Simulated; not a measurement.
# LuFe₆Ge₆: which moments are parallel?

LuFe₆Ge₆ in the hexagonal space group P6/mmm. Collinear spins, PBEsol. Arrows show the moments; their direction in space is only a way to draw them. Other atoms are drawn small. Thin lines mark a cell that repeats in the calculation.

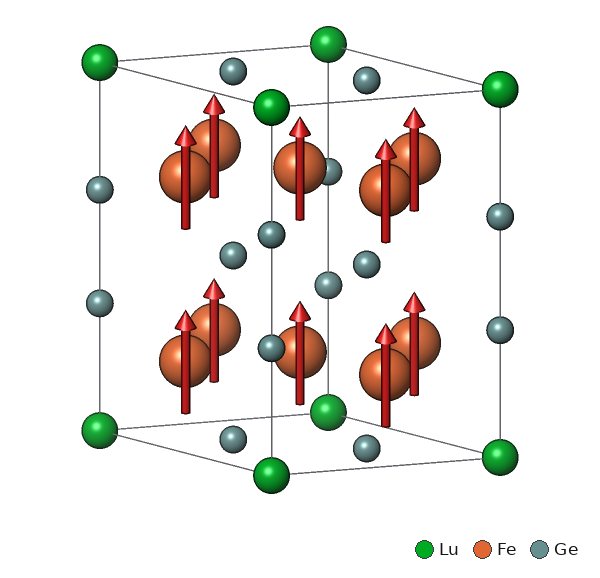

The Fe atoms carry 1.72 μB each, as the program attributes them to the atoms. All Fe moments point the same way: the order is ferromagnetic. Whether this order is the lowest in energy takes runs of other orders to tell.

The run (SCF, PBEsol, spin-polarised, LuFe6Ge6, 13 atoms, k-mesh 8×8×6, cutoff 420 eV) took 94 s on 4 threads of Arm Neoverse V2, shared host.
